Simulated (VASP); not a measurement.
# The crystal structure of AlNi

AlNi in the cubic space group Pm3̄m, with a = 2.855 Å. The picture shows the structure after relaxing cell and atoms with PBE with D3(BJ) dispersion in VASP.

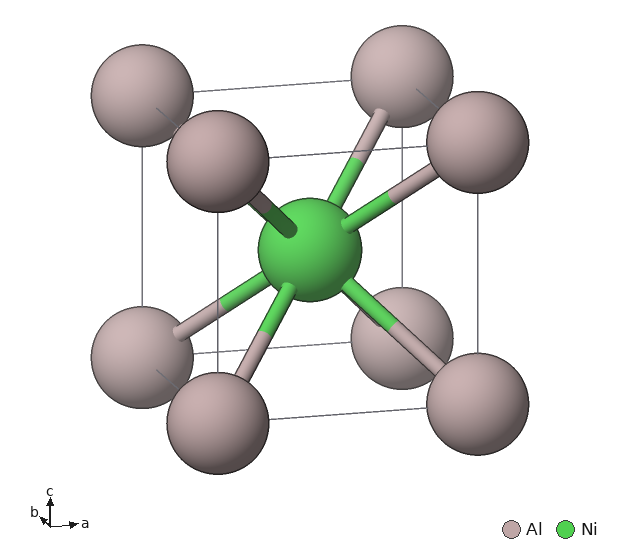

Thin lines mark the conventional cell.

Around each Al lie eight Ni, at the corners of a regular cube, 2.47 Å away. Each Ni has eight Al neighbours, 2.47 Å away, at the corners of a regular cube.

With 1 formula unit in a cell of 23.3 Å³ the density is 6.11 g/cm³. The relaxed cell's volume is 2.7 % smaller than the measured one.

Cost of the run (VASP, cell relaxation, PBE+D3(BJ), spin-polarised, AlNi, 2 atoms, k-mesh 7×7×7, cutoff 400 eV): 7.2 s of wall time on 4 MPI ranks of Intel Xeon 6975P-C (Granite Rapids), shared host.
